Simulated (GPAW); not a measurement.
**Energy-loss spectra of InSb3 at finite momentum**

Wanted: the plasmon energy of InSb3 and how it moves with q.

Method: DFT, PBE, plane-wave PAW (GPAW data sets), scalar-relativistic, RPA, finite momentum transfer, in GPAW 26.7.0.

### 1. The starting structure

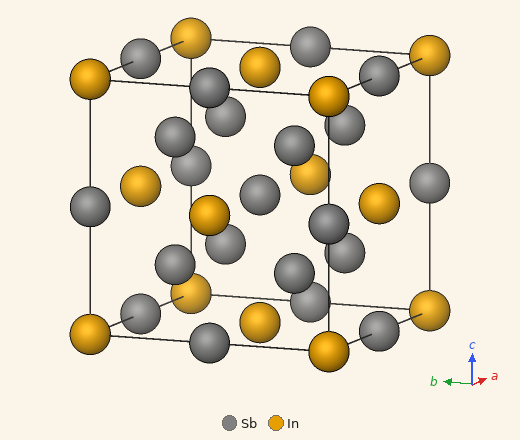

The starting structure, seen from a free direction (antimony grey, indium orange). This picture shows the conventional cell, with its axes. Some periodic images of atoms are drawn too.

As a file:

```
Sb In
1.0
     0.00000    3.79455    3.79455
     3.79455    0.00000    3.79455
     3.79455    3.79455    0.00000
Sb In
3 1
Direct
  0.50000 0.50000 0.50000
  0.75000 0.75000 0.75000
  0.25000 0.25000 0.25000
  0.00000 0.00000 0.00000
```

### 2. Ground state

First the ground state: is it a metal or has it a gap?

This step: DFT, PBE, plane-wave PAW (GPAW data sets), scalar-relativistic, ground state (GPAW 26.7.0).

Input file gs.py:

```python
from ase import Atoms
from ase.dft.bandgap import bandgap
from gpaw import GPAW, PW, FermiDirac

atoms = Atoms(['Sb', 'Sb', 'Sb', 'In'],
              cell=[[0.000000000000, 3.794555000000, 3.794555000000],
                    [3.794555000000, 0.000000000000, 3.794555000000],
                    [3.794555000000, 3.794555000000, 0.000000000000]],
              scaled_positions=[[0.500000000000, 0.500000000000, 0.500000000000],
                                [0.750000000000, 0.750000000000, 0.750000000000],
                                [0.250000000000, 0.250000000000, 0.250000000000],
                                [0.000000000000, 0.000000000000, 0.000000000000]],
              pbc=[True, True, True])
atoms.calc = GPAW(mode=PW(400), xc='PBE', kpts={'size': (5, 5, 5), 'gamma': True},
                  occupations=FermiDirac(0.05), maxiter=150, txt='gs.txt')
print('energy (eV)', atoms.get_potential_energy())
print('Fermi level (eV)', atoms.calc.get_fermi_level())
print('valence electrons', atoms.calc.get_number_of_electrons())
print('gap (eV)', bandgap(atoms.calc, output=None)[0])
print('direct gap (eV)', bandgap(atoms.calc, direct=True, output=None)[0])
atoms.calc.write('gs.gpw')
```

Run with:

```bash
$ OMP_NUM_THREADS=1 python gs.py
```

Numbers of over 12 decimals in the logs are rounded to 6 here.

What it wrote:

```text
__  _  _
 | _ |_)|_||  |
 |__||  | ||/\| - 26.7.0

Versions:
  Python: 3.12.14
  ASE:    3.29.0
  Numpy:  2.5.5
  Scipy:  1.18.1
  Libxc:  7.0.0

Input parameters:
  mode=PW(ecut=400.0),
  kpts=MonkhorstPack(size=(5, 5, 5), gamma=True),
  maxiter=150,
  occupations=Occupations(name='fermi-dirac', width=0.05, fixmagmom=False),
  xc=XC(name='PBE')

Diagonalizing LCAO Hamiltonian
Converting LCAO to pw mode

[...]
| band index |      eig [eV] | occ [0-2] |
|          0 |       -21.784 |     2.000 |
|        ... |               |           |
|         25 |         5.084 |     2.000 |
|         26 |         5.180 |     2.000 |
[...]
|         34 |        14.254 |     0.000 |
|         35 |        14.254 |     0.000 |

No gap
No difference between direct/indirect transitions

--- standard output ---
energy (eV) -14.871669
Fermi level (eV) 7.259333
valence electrons 58.0
gap (eV) 0.0
direct gap (eV) 0.0
[key lines of the parts left out:]
Converged in 9 steps
Free energy:     -14.881338
dipole moment: (-25.618721, -25.618721, -25.618721)  # |e|*Ang
```

Elapsed: 14 s, on 1 thread of Intel Xeon Platinum 8259CL at 2.50GHz (Skylake/Cascade Lake), shared host; peak memory 0.17 GiB.

Numbers from this step:

- energy: -14.87 eV
- Fermi energy: 7.259 eV
- electrons: 58

There are states at the Fermi level within the smearing, so the occupations stay smeared.

### 3. Bands for the response

The response needs many more empty bands than the density does.

This step: DFT, PBE, plane-wave PAW (GPAW data sets), scalar-relativistic, bands at fixed density (GPAW 26.7.0).

Input file nscf.py:

```python
from ase.dft.bandgap import bandgap
from gpaw import GPAW, FermiDirac

calc = GPAW('gs.gpw').fixed_density(kpts={'size': (8, 8, 8), 'gamma': True}, nbands=86, convergence={'bands': 80},
                                    occupations=FermiDirac(0.05), txt='nscf.txt')
print('gap (eV)', bandgap(calc, output=None)[0])
print('direct gap (eV)', bandgap(calc, direct=True, output=None)[0])
print('top band over the Fermi level (eV)', min(calc.get_eigenvalues(kpt=k)[79] for k in range(len(calc.get_ibz_k_points()))) - calc.get_fermi_level())
calc.write('full.gpw', mode='all')
```

Run with:

```bash
$ OMP_NUM_THREADS=1 python nscf.py
```

What it wrote:

```text
Diagonalizing LCAO Hamiltonian
Converting LCAO to pw mode
convergence criteria:
- Maximum integral of absolute [eigenst]ate change: 4e-08 eV^2 / valence electron
maximum number of iterations: 150

SCF iterations
|iter     |      energy | eigst |  dens |
|iter:   1||             | +3.43 |       |
|iter:   2||             | +2.34 |       |
|iter:   3||             | +1.61 |       |
[...]
|iter:  24||             | -7.03 |       |
|iter:  25||             | -7.36 |       |
|iter:  26||             | -7.56c|       |
SCF steps: 26
  __  _  _
 | _ |_)|_||  |
 |__||  | ||/\| - 26.7.0

Versions:
  Python: 3.12.14
  ASE:    3.29.0
  Numpy:  2.5.5
  Scipy:  1.18.1
  Libxc:  7.0.0

Input parameters:
  mode=PW(ecut=400.0),
  convergence={'bands': 80},
  gpts=array([25, 25, 25]),
  kpts=MonkhorstPack(size=(8, 8, 8), gamma=True),
  maxiter=150,
  nbands=86,
  occupations=Occupations(name='fermi-dirac', width=0.05, fixmagmom=False),
  parallel={},
  xc=XC(name='PBE')

--- standard output ---
gap (eV) 0.0
direct gap (eV) 0.0
top band over the Fermi level (eV) 26.507519
```

The job ended after 2.7 min (1 thread; peak memory 0.26 GiB).

### 4. Loss at finite momentum

The inverse dielectric function at finite momentum is what electrons and inelastic X-rays measure.

This step: DFT, PBE, plane-wave PAW (GPAW data sets), scalar-relativistic, RPA, finite momentum transfer (GPAW 26.7.0).

Input file eels.py:

```python
import numpy as np
from gpaw.response.df import DielectricFunction

df = DielectricFunction('full.gpw', frequencies={'type': 'nonlinear', 'domega0': 0.03, 'omega2': 8},
                        ecut=30,
                        eta=0.15,
                        nbands=80,
                        txt='df.txt')
for i, q_c in enumerate([[0.0000000000, 0.1250000000, 0.0000000000], [0.0000000000, 0.2500000000, 0.0000000000], [0.0000000000, 0.3750000000, 0.0000000000], [0.0000000000, 0.5000000000, 0.0000000000]]):
    df.get_eels_spectrum(xc='RPA', q_c=np.array(q_c), filename=f'eels_{i}.csv')
```

Run with:

```bash
$ OMP_NUM_THREADS=1 python eels.py
```

What it wrote:

```text
Using integrator: PointIntegrator
NonLinearFrequencyDescriptor(from 0.000 to 58.991 eV, 486 points)
Nonperiodic BCs:  [False False False]
Using integrator: PointIntegrator
NonLinearFrequencyDescriptor(from 0.000 to 58.991 eV, 486 points)
Nonperiodic BCs:  [False False False]
Using integrator: PointIntegrator

Calculating chi0 body with:
    Ground state adapter containing:
    Number of spins: 1
    Number of kpoints: 512
    Number of irreducible kpoints: 29
    Number of completely occupied states: 26
    Number of partially occupied states: 33

    Linear response parametrization:
    q_c: [0.0, 0.125, 0.0]
    Number of frequency points: 486
    Planewave cutoff: 30.0
    Number of bands: 80
    Number of planewaves: 43
    Broadening (eta): 0.15

Integrating chi0 body.

Symmetries of q_c:
    Direct symmetries (Uq -> q): 6
    Indirect symmetries (TUq -> q): 0
In total 6 allowed symmetries.

120 groups of equivalent kpoints. 76.5625% reduction.

Integral kind: spectral function
```

Wall time 2.6 min (1 thread); peak memory 0.3 GiB.

Numbers from this step:

| Quantity | Value |
| --- | --- |
| centre of weight of the strongest loss peak in the window | 14.87 eV |

The loss function −Im 1/ε(q,E) has structure finer than the step of the table below, so its rows give means over 2.5 eV, whole bins alone (the curve runs from 0 to 26.4 eV). Peaks (eV: height): q = 0.18 Å⁻¹ 15.15: 3.17; q = 0.36 Å⁻¹ 15.54: 3.29; q = 0.54 Å⁻¹ 15.63: 3.04, 16.54: 3.33; q = 0.72 Å⁻¹ 17.17: 2.91.

The momentum lies along (0.58, -0.58, 0.58); shown as far as the bands summed reach, 26 eV; sum at mesh points, not converged in k. Loss function −Im 1/ε(q,E) against energy loss; means over each step:

```tsv
energy loss (eV)	q = 0.18 Å⁻¹	q = 0.36 Å⁻¹	q = 0.54 Å⁻¹	q = 0.72 Å⁻¹
2.5	0.0227	0.0320	0.0477	0.0576
5.0	0.0644	0.0764	0.0946	0.115
7.5	0.143	0.151	0.193	0.215
10.0	0.514	0.437	0.336	0.316
12.5	1.68	1.24	0.781	0.433
15.0	2.81	2.77	2.30	1.34
17.5	1.37	1.62	2.13	2.62
20.0	0.838	0.902	1.04	1.37
22.5	0.294	0.311	0.332	0.422
25.0	0.200	0.203	0.213	0.245
```

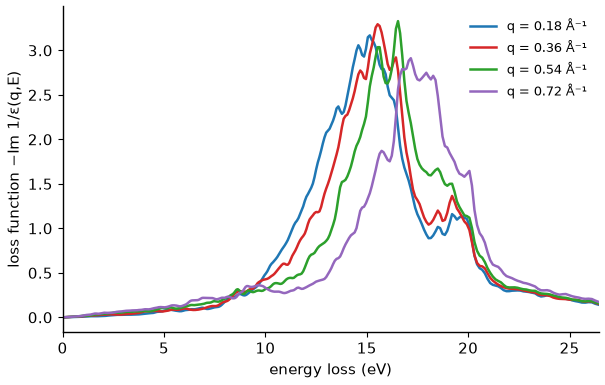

Loss function −Im 1/ε(q,E), plotted against energy loss.

### 5. Summary of results

- centre of weight of the strongest loss peak in the window (loss at finite momentum, q = 0.18 per Å): 14.9 eV

At q = 0.18 Å⁻¹ the loss function has distinct maxima near 14.6 eV, 15.1 eV and 19.2 eV. Loss at finite momentum: the centre of weight of the main loss peak, taken over the points above half height, moves from 14.9 eV at q = 0.18 Å⁻¹ to 17.5 eV at 0.72 Å⁻¹. Heights and fine structure depend on the k-mesh and the broadening typed. Spin-orbit coupling is left out although heavy atoms are present. The window ends at 26 eV, and stronger loss can lie above it. 

[Machine, clock and banner lines and Python warnings are left out of the logs.]

[Logs are printed without paths, hosts, clocks, repeated set-up lines and the standing remarks that a program may print on its own settings, such as how far it seeks lower states.]

[Hosts, paths, dates, database ids (printed as entryN), source tags and the programs' standing remarks are cut or masked in the printed files.]
